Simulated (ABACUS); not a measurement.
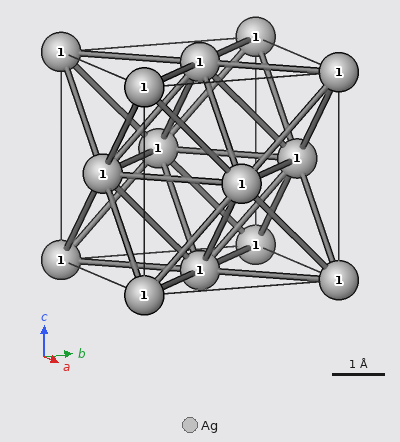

**Figure 1.** The structure (ball-and-stick view of the cell 4 times as large as that of the calculation, set on its symmetry axes, seen slightly off an axis; atoms are numbered from 1 in the order of the input).

**Band-structure run of Ag**

System: Ag (Fm-3m, 1 atom in the cell).
Method: Kohn-Sham DFT of a periodic cell, OLYP, SSSP 1.3 efficiency PBE, no spin polarisation (ABACUS 3.10.1).

The structure derives from an entry of the Crystallography Open Database. It belongs to a series of runs on one base structure; here: bands on the converged density.

### Input file
```
INPUT_PARAMETERS
suffix              Ag
calculation         nscf
basis_type          pw
pseudo_dir          ./
symmetry            -1
dft_functional      GGA_X_OPTX+GGA_C_LYP
ecutwfc             55.0
pseudo_rcut         10
nspin               1
nbands              20
ks_solver           dav
smearing_method     fd
smearing_sigma      0.00367493
scf_thr             1e-08
scf_nmax            100
mixing_type         broyden
mixing_beta         0.7
ecutrho             440.0
init_chg            file
pw_diag_thr         1e-07
out_band            1
kpar                4
```

### File STRU
```
ATOMIC_SPECIES
Ag 107.8682 Ag_ONCV_PBE-1.0.oncvpsp.upf

LATTICE_CONSTANT
1.8897261246

LATTICE_VECTORS
-2.0427500000 0.0000000000 2.0427500000
0.0000000000 2.0427500000 2.0427500000
-2.0427500000 2.0427500000 0.0000000000

ATOMIC_POSITIONS
Direct

Ag
0.0
1
0.0000000000 0.0000000000 0.0000000000 1 1 1
```

### File KPT
```
K_POINTS
12
Line
0.00000000 0.00000000 0.00000000 10 // G
0.50000000 0.00000000 0.50000000 10 // X
0.50000000 0.25000000 0.75000000 10 // W
0.37500000 0.37500000 0.75000000 10 // K
0.00000000 0.00000000 0.00000000 10 // G
0.50000000 0.50000000 0.50000000 10 // L
0.62500000 0.25000000 0.62500000 10 // U
0.50000000 0.25000000 0.75000000 10 // W
0.50000000 0.50000000 0.50000000 10 // L
0.37500000 0.37500000 0.75000000 1 // K
0.62500000 0.25000000 0.62500000 10 // U
0.50000000 0.00000000 0.50000000 1 // X
```

Hardware: 4 threads of Intel Xeon (Sapphire Rapids), 16 GiB of memory available, shared host.

Command:
```bash
OMP_NUM_THREADS=1 mpirun -np 4 abacus > log
```

### What the program printed
```
ABACUS v3.10.1

               Atomic-orbital Based Ab-initio Computation at UStc

 ------------------------------------------------------------------------------------

 READING GENERAL INFORMATION
                           global_out_dir = OUT.Ag/
                           global_in_card = INPUT
                               pseudo_dir = ./
                              orbital_dir =
                                    DSIZE = 4
                                    GSIZE = 1

 READING UNITCELL INFORMATION
                                    ntype = 1
                  lattice constant (Bohr) = 1.88973
              lattice constant (Angstrom) = 1

 READING ATOM TYPE 1
                               atom label = Ag
                      L=0, number of zeta = 1
                      L=1, number of zeta = 1
                      L=2, number of zeta = 1
             number of atom for this type = 1

                        TOTAL ATOM NUMBER = 1
DIRECT COORDINATES
    atom                   x                   y                   z     mag                  vx                  vy                  vz
taud_Ag1            0.0000000000        0.0000000000        0.0000000000  0.0000        0.0000000000        0.0000000000        0.0000000000

                          Volume (Bohr^3) = 115.046
                             Volume (A^3) = 17.0481

 Lattice vectors: (Cartesian coordinate: in unit of a_0)
             -2.04275                  +0            +2.04275
                   +0            +2.04275            +2.04275
             -2.04275            +2.04275                  +0
 Reciprocal vectors: (Cartesian coordinate: in unit of 2 pi/a_0)
            -0.244768           -0.244768           +0.244768
            +0.244768           +0.244768           +0.244768
            -0.244768           +0.244768           -0.244768
 The esolver type has been set to : ksdft_pw

                PAO radial cut off (Bohr) = 10

 Read in pseudopotential file is Ag_ONCV_PBE-1.0.oncvpsp.upf
                     pseudopotential type = NC
          exchange-correlation functional = PBE
                 nonlocal core correction = 0
                        valence electrons = 19
                                     lmax = 2
                           number of zeta = 4
                     number of projectors = 6
                           L of projector = 0
                           L of projector = 0
                           L of projector = 1
                           L of projector = 1
                           L of projector = 2
                           L of projector = 2
 XC functional updated to : GGA_X_OPTX+GGA_C_LYP
          exchange-correlation functional = GGA_X_OPTX+GGA_C_LYP
     initial pseudo atomic orbital number = 10

 SETUP THE ELECTRONS NUMBER
            electron number of element Ag = 19
      total electron number of element Ag = 19
            AUTOSET number of electrons:  = 19
                           occupied bands = 10
                                   NBANDS = 20
                                   NLOCAL = 9

%%%%%%%%%%%%%%%%%%%%%%%%%%%%%%%%%%%%%%%%%%%%%%%%%%%%%%%%%%%%%%%%%%%%%%%%%%%%%%%%%%%%%%%%%%%%%%%%%%%%%%%%%%
 Warning: the number of valence electrons in pseudopotential > 11 for Ag: [Kr] 4d10 5s1
 Pseudopotentials with additional electrons can yield (more) accurate outcomes, but may be less efficient.
 If you're confident that your chosen pseudopotential is appropriate, you can safely ignore this warning.
%%%%%%%%%%%%%%%%%%%%%%%%%%%%%%%%%%%%%%%%%%%%%%%%%%%%%%%%%%%%%%%%%%%%%%%%%%%%%%%%%%%%%%%%%%%%%%%%%%%%%%%%%%

 SETUP THE PLANE WAVE BASIS
 energy cutoff for charge/potential (unit:Ry) = 220
            fft grid for charge/potential = [ 25, 25, 25 ]
                        fft grid division = [ 1, 1, 1 ]
        big fft grid for charge/potential = [ 40, 40, 40 ]
                                     nbxx = 64000
                                     nrxx = 15625

 SETUP PLANE WAVES FOR CHARGE/POTENTIAL
                    number of plane waves = 6375
                         number of sticks = 451

 PARALLEL PW FOR CHARGE/POTENTIAL
     PROC   COLUMNS(POT)             PW
        1            451           6375
 --------------- sum -------------------
        1            451           6375
                            number of |g| = 114
                                  max |g| = 19.8906
                                  min |g| = 0

 energy cutoff for dense charge/potential (unit:Ry) = 440
      fft grid for dense charge/potential = [ 40, 40, 40 ]
                                     nrxx = 64000

 SETUP PLANE WAVES FOR dense CHARGE/POTENTIAL
                    number of plane waves = 18053
                         number of sticks = 913

 PARALLEL PW FOR dense CHARGE/POTENTIAL
     PROC   COLUMNS(POT)             PW
        1            913          18053
 --------------- sum -------------------
        1            913          18053
                            number of |g| = 224
                                  max |g| = 39.7812
                                  min |g| = 0

----------- Double Check Mixing Parameters Begin ------------
mixing_type: broyden
mixing_beta: 0.7
mixing_gg0: 1
mixing_gg0_min: 0.1
mixing_ndim: 8
----------- Double Check Mixing Parameters End ------------

 SETUP K-POINTS
                                    nspin = 1
                                   nkstot = 102
K-POINTS DIRECT COORDINATES
 KPOINTS    DIRECT_X    DIRECT_Y    DIRECT_Z  WEIGHT
       1  0.00000000  0.00000000  0.00000000  1.0000
       2  0.05000000  0.00000000  0.05000000  1.0000
       3  0.10000000  0.00000000  0.10000000  1.0000
       4  0.15000000  0.00000000  0.15000000  1.0000
       5  0.20000000  0.00000000  0.20000000  1.0000
       6  0.25000000  0.00000000  0.25000000  1.0000
       7  0.30000000  0.00000000  0.30000000  1.0000
       8  0.35000000  0.00000000  0.35000000  1.0000
       9  0.40000000  0.00000000  0.40000000  1.0000
      10  0.45000000  0.00000000  0.45000000  1.0000
      11  0.50000000  0.00000000  0.50000000  1.0000
      12  0.50000000  0.02500000  0.52500000  1.0000
      13  0.50000000  0.05000000  0.55000000  1.0000
      14  0.50000000  0.07500000  0.57500000  1.0000
      15  0.50000000  0.10000000  0.60000000  1.0000
      16  0.50000000  0.12500000  0.62500000  1.0000
      17  0.50000000  0.15000000  0.65000000  1.0000
      18  0.50000000  0.17500000  0.67500000  1.0000
      19  0.50000000  0.20000000  0.70000000  1.0000
      20  0.50000000  0.22500000  0.72500000  1.0000
      21  0.50000000  0.25000000  0.75000000  1.0000
      22  0.48750000  0.26250000  0.75000000  1.0000
      23  0.47500000  0.27500000  0.75000000  1.0000
      24  0.46250000  0.28750000  0.75000000  1.0000
      25  0.45000000  0.30000000  0.75000000  1.0000
      26  0.43750000  0.31250000  0.75000000  1.0000
      27  0.42500000  0.32500000  0.75000000  1.0000
      28  0.41250000  0.33750000  0.75000000  1.0000
      29  0.40000000  0.35000000  0.75000000  1.0000
      30  0.38750000  0.36250000  0.75000000  1.0000
[... 72 further k points ...]

           k-point number in this process = 26
       minimum distributed K point number = 25

[... K-POINTS CARTESIAN COORDINATES: 26 rows ...]

[... K-POINTS DIRECT COORDINATES: 26 rows ...]

 SETUP PLANE WAVES FOR WAVE FUNCTIONS
     energy cutoff for wavefunc (unit:Ry) = 55
              fft grid for wave functions = [ 25, 25, 25 ]
                    number of plane waves = 1139
                         number of sticks = 151

 PARALLEL PW FOR WAVE FUNCTIONS
     PROC   COLUMNS(POT)             PW
        1            151           1139
 --------------- sum -------------------
        1            151           1139

 SETUP NONLOCAL PSEUDOPOTENTIALS IN PLANE WAVE BASIS
 Ag non-local projectors:
 projector 1 L=0
 projector 2 L=0
 projector 3 L=1
 projector 4 L=1
 projector 5 L=2
 projector 6 L=2
      TOTAL NUMBER OF NONLOCAL PROJECTORS = 18

 Init Non-Local PseudoPotential table :
 Init Non-Local-Pseudopotential done.

                                     npwx = 821

 Make real space PAO into reciprocal space.
       max mesh points in Pseudopotential = 1001
     dq(describe PAO in reciprocal space) = 0.01
                                    max q = 894

 number of pseudo atomic orbitals for Ag is 4
WARNING: norm of atomic wavefunction # 3 of atomic type Ag is 0.999927, renormalized

 -------------------------------------------
 NONSELF-CONSISTENT
 -------------------------------------------
                                 init_chg = file
 try to read charge from file
 Read in the charge density: OUT.Ag//Ag-CHARGE-DENSITY.restart

 PW ALGORITHM --------------- ION=   1  ELEC=   1--------------------------------
 k(1/102) Iter steps (avg)=12 threshold=1e-07
 k(2/102) Iter steps (avg)=9 threshold=1e-07
 k(3/102) Iter steps (avg)=9 threshold=1e-07
 k(4/102) Iter steps (avg)=14 threshold=1e-07
 k(5/102) Iter steps (avg)=10 threshold=1e-07
 k(6/102) Iter steps (avg)=12 threshold=1e-07
 k(7/102) Iter steps (avg)=13 threshold=1e-07
 k(8/102) Iter steps (avg)=12 threshold=1e-07
 k(9/102) Iter steps (avg)=13 threshold=1e-07
 k(10/102) Iter steps (avg)=21 threshold=1e-07
 k(11/102) Iter steps (avg)=15 threshold=1e-07
 k(12/102) Iter steps (avg)=17 threshold=1e-07
 k(13/102) Iter steps (avg)=16 threshold=1e-07
 k(14/102) Iter steps (avg)=14 threshold=1e-07
 k(15/102) Iter steps (avg)=15 threshold=1e-07
 k(16/102) Iter steps (avg)=17 threshold=1e-07
 k(17/102) Iter steps (avg)=15 threshold=1e-07
 k(18/102) Iter steps (avg)=16 threshold=1e-07
 k(19/102) Iter steps (avg)=13 threshold=1e-07
 k(20/102) Iter steps (avg)=14 threshold=1e-07
 k(21/102) Iter steps (avg)=15 threshold=1e-07
 k(22/102) Iter steps (avg)=15 threshold=1e-07
 k(23/102) Iter steps (avg)=16 threshold=1e-07
 k(24/102) Iter steps (avg)=16 threshold=1e-07
 k(25/102) Iter steps (avg)=19 threshold=1e-07
 k(26/102) Iter steps (avg)=22 threshold=1e-07
[... levels at 26 k points of this process ...]

 Density error is 0.00000000000
                          Error Threshold = 1.00000000000e-07
----------------------------------------------------------
     Energy           Rydberg                 eV
----------------------------------------------------------
 E_KohnSham     -287.5326488008      -3912.0823847233
 E_KS(sigma->0) -287.5326046273      -3912.0817837121
 E_Harris       -287.5326488008      -3912.0823847233
 E_band         -16.2972111713       -221.7349334389
 E_one_elec     -111.0342505979      -1510.6984812917
 E_Hartree      65.3832029531        889.5841136527
 E_xc           -27.4989810629       -374.1428316499
 E_Ewald        -214.3825317460      -2916.8239834122
 E_entropy(-TS) -0.0000883470        -0.0012020223
 E_descf        0.0000000000         0.0000000000
 E_exx          0.0000000000         0.0000000000
 E_Fermi        1.4931925116         20.3159263690
----------------------------------------------------------

 charge density convergence is achieved
 final etot is -3912.0823847 eV
 EFERMI = 20.315926369 eV

 STATE ENERGY(eV) AND OCCUPATIONS    NSPIN == 1
 1/26 kpoint (Cartesian) = 0.0000 0.0000 0.0000 (821 pws)
       1       -74.1598      0.0196078
       2       -37.5067      0.0196078
       3       -37.5067      0.0196078
       4       -37.5067      0.0196078
       5        10.5224      0.0196078
       6        13.2157      0.0196078
       7        13.2157      0.0196078
       8        13.2157      0.0196078
       9        14.2216      0.0196078
      10        14.2216      0.0196078
      11        34.4907        0.00000
      12        38.0948        0.00000
      13        38.0948        0.00000
      14        38.0948        0.00000
      15        42.5651        0.00000
      16        43.5390        0.00000
      17        43.5390        0.00000
      18        43.5390        0.00000
      19        47.9174        0.00000
      20        47.9174        0.00000

 2/26 kpoint (Cartesian) = -0.024477 0.0000 0.0000 (793 pws)
       1       -74.1592      0.0196078
       2       -37.5105      0.0196078
       3       -37.5082      0.0196078
       4       -37.5082      0.0196078
       5        10.6271      0.0196078
       6        13.1755      0.0196078
       7        13.2531      0.0196078
       8        13.2531      0.0196078
       9        14.1817      0.0196078
      10        14.2388      0.0196078
      11        34.5132        0.00000
      12        37.6193        0.00000
      13        37.8027        0.00000
      14        37.8027        0.00000
      15        43.2471        0.00000
      16        43.4431        0.00000
      17        43.4431        0.00000
      18        43.7246        0.00000
      19        46.7115        0.00000
      20        48.4757        0.00000

 3/26 kpoint (Cartesian) = -0.048954 0.0000 0.0000 (797 pws)
       1       -74.1576      0.0196078
       2       -37.5215      0.0196078
       3       -37.5126      0.0196078
       4       -37.5126      0.0196078
       5        10.9319      0.0196078
       6        13.0605      0.0196078
       7        13.3639      0.0196078
       8        13.3639      0.0196078
       9        14.0746      0.0196078
      10        14.2891      0.0196078
      11        34.5761        0.00000
      12        36.7003        0.00000
      13        36.9665        0.00000
      14        36.9665        0.00000
      15        43.4646        0.00000
      16        43.4646        0.00000
      17        43.6491        0.00000
      18        44.2790        0.00000
      19        45.5671        0.00000
      20        49.7966        0.00000

 4/26 kpoint (Cartesian) = -0.073430 0.0000 0.0000 (805 pws)
       1       -74.1551      0.0196078
       2       -37.5386      0.0196078
       3       -37.5194      0.0196078
       4       -37.5194      0.0196078
       5        11.3991      0.0196078
       6        12.8855      0.0196078
       7        13.5435      0.0196078
       8        13.5435      0.0196078
       9        13.9488      0.0196078
      10        14.3682      0.0196078
      11        34.6677        0.00000
      12        35.7514        0.00000
      13        35.7514        0.00000
      14        35.7904        0.00000
      15        41.2905        0.00000
      16        43.8796        0.00000
      17        43.8796        0.00000
      18        45.1938        0.00000
      19        47.3742        0.00000
      20        51.4308        0.00000

 5/26 kpoint (Cartesian) = -0.097907 0.0000 0.0000 (801 pws)
       1       -74.1520      0.0196078
       2       -37.5600      0.0196078
       3       -37.5280      0.0196078
       4       -37.5280      0.0196078
       5        11.9105      0.0196078
       6        12.6719      0.0196078
       7        13.7833      0.0196078
       8        13.7833      0.0196078
       9        13.9385      0.0196078
      10        14.4692      0.0196078
      11        34.3736        0.00000
      12        34.3736        0.00000
      13        34.7742        0.00000
      14        34.9279        0.00000
      15        38.7915        0.00000
      16        44.6885        0.00000
      17        44.6885        0.00000
      18        46.4537        0.00000
      19        49.5408        0.00000
      20        51.2134        0.00000

 6/26 kpoint (Cartesian) = -0.12238 0.0000 0.0000 (817 pws)
       1       -74.1485      0.0196078
       2       -37.5836      0.0196078
       3       -37.5374      0.0196078
       4       -37.5374      0.0196078
       5        12.1983      0.0196078
       6        12.4433      0.0196078
       7        14.0692      0.0196078
       8        14.0692      0.0196078
       9        14.3298      0.0196078
      10        14.5828      0.0196078
      11        32.9940        0.00000
      12        32.9940        0.00000
      13        33.7930        0.00000
      14        34.8829        0.00000
      15        36.8094        0.00000
      16        45.8343        0.00000
      17        45.8343        0.00000
      18        48.0348        0.00000
      19        50.5534        0.00000
      20        51.4756        0.00000

[... levels at 20 further k points ...]

 --------------------------------------------
 !FINAL_ETOT_IS -3912.082384723297 eV
 --------------------------------------------

 Output bands in file: OUT.Ag/BANDS_1.dat
```

### Standard output
```
ABACUS v3.10.1

               Atomic-orbital Based Ab-initio Computation at UStc

 dft_functional readin is: GGA_X_OPTX+GGA_C_LYP
 dft_functional in pseudopot file is: PBE
 Please make sure this is what you need

%%%%%%%%%%%%%%%%%%%%%%%%%%%%%%%%%%%%%%%%%%%%%%%%%%%%%%%%%%%%%%%%%%%%%%%%%%%%%%%%%%%%%%%%%%%%%%%%%%%%%%%%%
 Warning: the number of valence electrons in pseudopotential > 11 for Ag: [Kr] 4d10 5s1
 Pseudopotentials with additional electrons can yield (more) accurate outcomes, but may be less efficient.
 If you're confident that your chosen pseudopotential is appropriate, you can safely ignore this warning.
%%%%%%%%%%%%%%%%%%%%%%%%%%%%%%%%%%%%%%%%%%%%%%%%%%%%%%%%%%%%%%%%%%%%%%%%%%%%%%%%%%%%%%%%%%%%%%%%%%%%%%%%%

 UNIFORM GRID DIM        : 25 * 25 * 25
 UNIFORM GRID DIM(BIG)   : 40 * 40 * 40
 UNIFORM GRID DIM(DENSE) : 40 * 40 * 40

 OPTX untested please test,
 OPTX untested please test,
 OPTX untested please test,func,idGGA_X_OPTX 110
func,idGGA_C_LYP 131

 ---------------------------------------------------------
 ---------------------------------------------------------
 SPIN    KPOINTS         PROCESSORS  THREADS
 1       102             4           4
 ---------------------------------------------------------
 Use plane wave basis
 ---------------------------------------------------------
 ELEMENT NATOM       XC
 Ag      1
 ---------------------------------------------------------
 Initial plane wave basis and FFT box
 ---------------------------------------------------------
 -------------------------------------------
 NONSELF-CONSISTENT :
 -------------------------------------------
 START CHARGE      : file
 ITER       ETOT/eV          EDIFF/eV         DRHO     TIME/s
 DA1     -3.91208238e+03   0.00000000e+00   0.0000e+00   1.21
```

### Key numbers

```tsv
quantity	value
outcome	converged
space group (tolerance 0.01 Å)	Fm-3m (225)
electrons treated	19
Fermi energy of the self-consistent step	18.533 eV
wall time	1.5 s (CPU time 6 s)
peak memory	0.36 GiB
```
